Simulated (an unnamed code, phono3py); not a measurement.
# Lattice thermal conductivity of NaI from first principles

NaI, cubic, space group Fm3̄m (No. 225), with a = 6.261 Å. LDA force constants from the unnamed code, conductivity by phono3py, at the computed lattice constants; third-order terms from a 3 × 3 × 3 supercell, between atoms up to 4.6 Å apart, 17 × 17 × 17 phonon wavevectors.

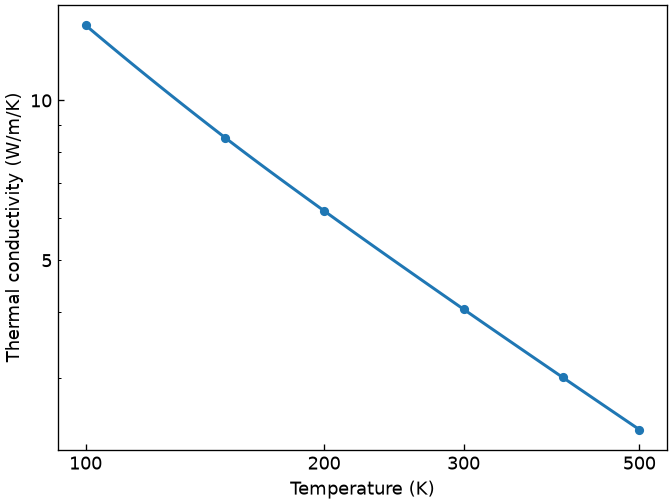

At 300 K the lattice conducts 4.0 W/m/K. From 300 K up the conductivity falls as T to the power −1.02, close to the 1/T that scattering between three phonons gives. Three-phonon scattering is included in the relaxation-time approximation, which counts normal processes as resistive and so tends to lie low. Four-phonon processes, which would lower the values, aren't included, nor are surfaces and defects, which limit real samples at low temperature.

Run times and hardware (LDA, NaI, 2 atoms in the unit cell, third-order supercell 3×3×3, dense mesh 17×17×17), all on 16 threads of Intel Xeon 6975P-C (Granite Rapids), shared host:

| program | run | k-mesh | cutoff | q-mesh | supercell | wall time |
| --- | --- | --- | --- | --- | --- | --- |
| unnamed code | finite-displacement phonons and thermal conductivity | 6×6×6 | 420 eV | 6×6×6 | – | 10 min |
| phono3py | three-phonon scattering from given force constants | – | – | – | 6×6×6 | 7.9 s |
